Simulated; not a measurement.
# Atoms in CsCdBr₃

CsCdBr₃, hexagonal, space group P6₃/mmc (No. 194); a = 7.622 Å and c = 6.698 Å. Cell and atoms were relaxed with PBEsol.

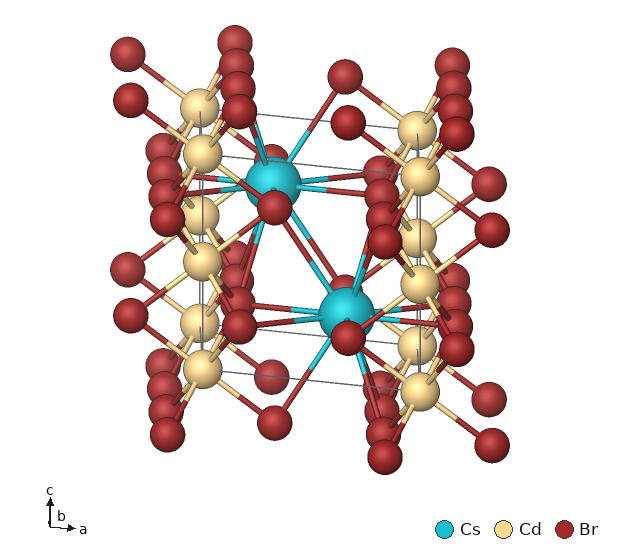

Thin lines mark the conventional cell. Atoms beyond the cell are drawn where they complete the neighbours of those inside.

## Read from the plot

1. By how many Br atoms is Cs surrounded, and in which shape?
2. By how many Br atoms is Cd surrounded, and in which shape?

## Answers

1. Twelve Br, at the corners of an anticuboctahedron, six at 3.81 Å and six at 4.01 Å.
2. Six Br, at the corners of an octahedron, 2.76 Å away.

Cost of the run (cell relaxation, PBEsol, CsCdBr3, 10 atoms, k-mesh 4×4×4, cutoff 420 eV): 1.9 min of wall time on 1 thread of Arm Neoverse N1, shared host.
